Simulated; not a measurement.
# LiBr: zone-centre modes as displacements

LiBr (space group P6₃mc, No. 186), with a = 4.046 Å and c = 6.483 Å. The arrows show how the atoms move in two of the vibrations at the zone centre; half a period later all arrows turn round. Modes computed with LDA by density-functional perturbation theory on 2 × 2 × 2 wavevectors (a plane-wave cutoff of 420 eV and 10 × 10 × 6 k-points), at the computed lattice constants.

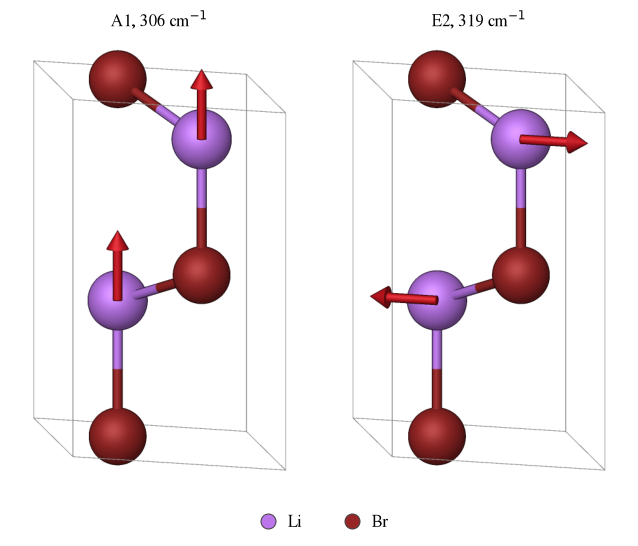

- The A1 mode at 306 cm⁻¹: Li has 92 % of the kinetic energy.
- The E2 mode at 319 cm⁻¹ is twofold, so the motion can also point elsewhere; in it Li has 92 % of the kinetic energy. It absorbs no infrared light.
- For polar vibrations these are the transverse frequencies; the longitudinal partner, which the crystal's own electric field lifts, lies higher.

LiBr normally takes another structure (Fm3̄m).

Run time: 2.8 min on 4 threads of Arm Neoverse V1, shared host (DFPT phonons, LDA, LiBr, 4 atoms, k-mesh 10×10×6, cutoff 420 eV, q-mesh 2×2×2).
